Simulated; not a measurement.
# Bands of Al₂Cu along high-symmetry lines

Khatyrkite (Al₂Cu) (space group I4/mcm, No. 140), a = 6.067 Å and c = 4.877 Å. The bands below were computed with LDA (a plane-wave cutoff of 420 eV and 10 × 10 × 10 k-points). Dots are the computed points. Zero is the Fermi level.

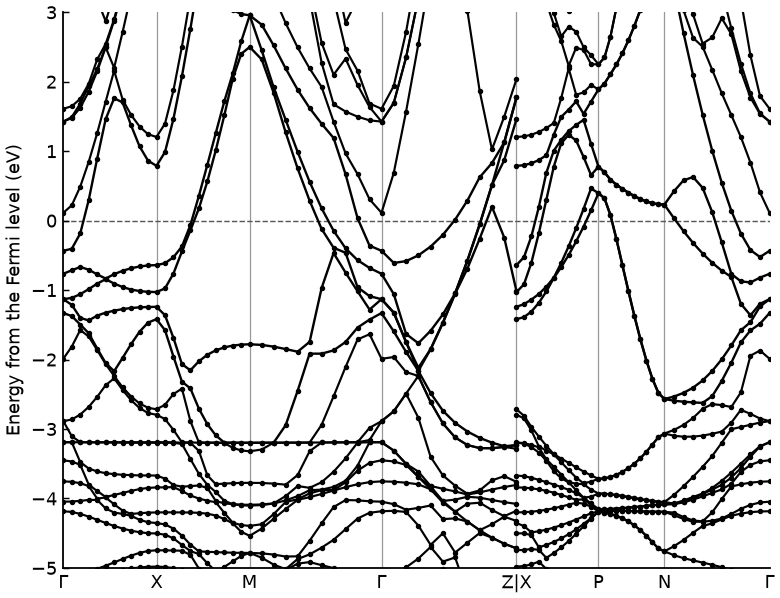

There is no gap: five bands pass through the Fermi level on the path. The lowest of them runs from −3.25 eV between Z and Γ (about 9 % of the way from Z) to 0.40 eV at P. Another, higher up, runs from −2.57 eV at N to 0.46 eV between P and X (about 9 % of the way from P).

Run time: 43 s on 2 threads of AMD EPYC 7R43 (Zen 3), shared host (SCF, bands and DOS, LDA, Al2Cu, 6 atoms, k-mesh 10×10×10, cutoff 420 eV, dense mesh 16×16×16).
